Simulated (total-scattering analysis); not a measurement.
# Amorphous Al₃₆Cu₃₅Mg₂₉ quenched at different rates

The plot shows three simulated samples of amorphous Al₃₆Cu₃₅Mg₂₉ at 300 K that differ in quench rate. The method: classical molecular dynamics, MEAM Al-Si-Mg-Cu-Fe potential (Jelinek et al., Phys. Rev. B 85, 245102 (2012)). Each curve is an average over some 8 ps.

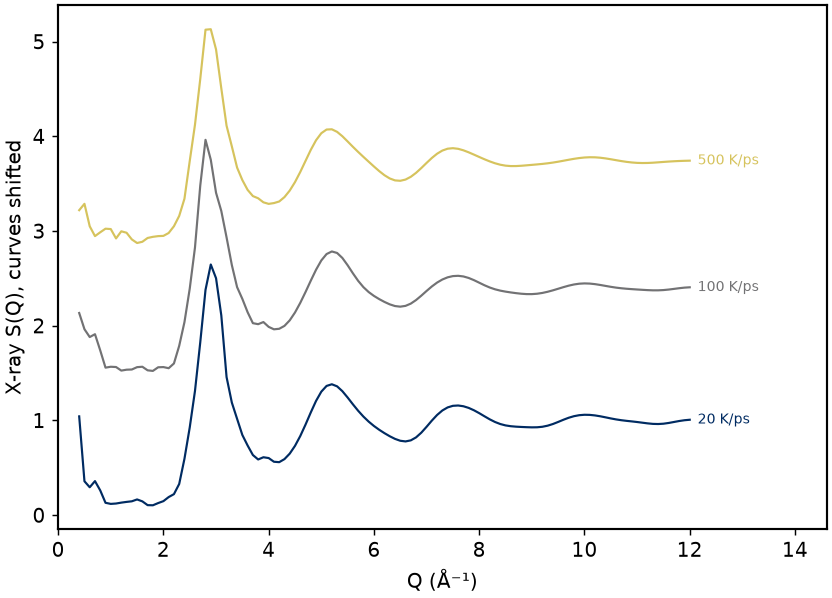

```
quench rate (K/ps)  density (g/cm³)  highest peak of S(Q) (Å⁻¹)  S there  potential energy (meV/atom, from the lowest)
                20             3.67                        2.91     2.65                                             0
               100             3.63                        2.81     2.57                                            31
               500             3.54                        2.85     2.44                                            68
```

The slowest quench has the sharper S(Q): its highest peak reaches 2.65, that of the fastest 2.44. The slowest quench ends 68 meV per atom under the fastest, since its atoms had more time to find low places. Even 20 K/ps, the slowest rate here, is millions of times faster than melt spinning.

Wall times in the study that this comes from, which may hold more runs than are used here (LAMMPS, Mg72Al91Cu87, 500 atoms), all on 1 thread of Intel Xeon Platinum 8375C at 2.90GHz (Ice Lake), shared host:

| run | wall time |
| --- | --- |
| dynamics of 13104 steps in all | 59 s |
| dynamics of 19226 steps in all | 87 s |
| dynamics of 49820 steps in all | 3.8 min |
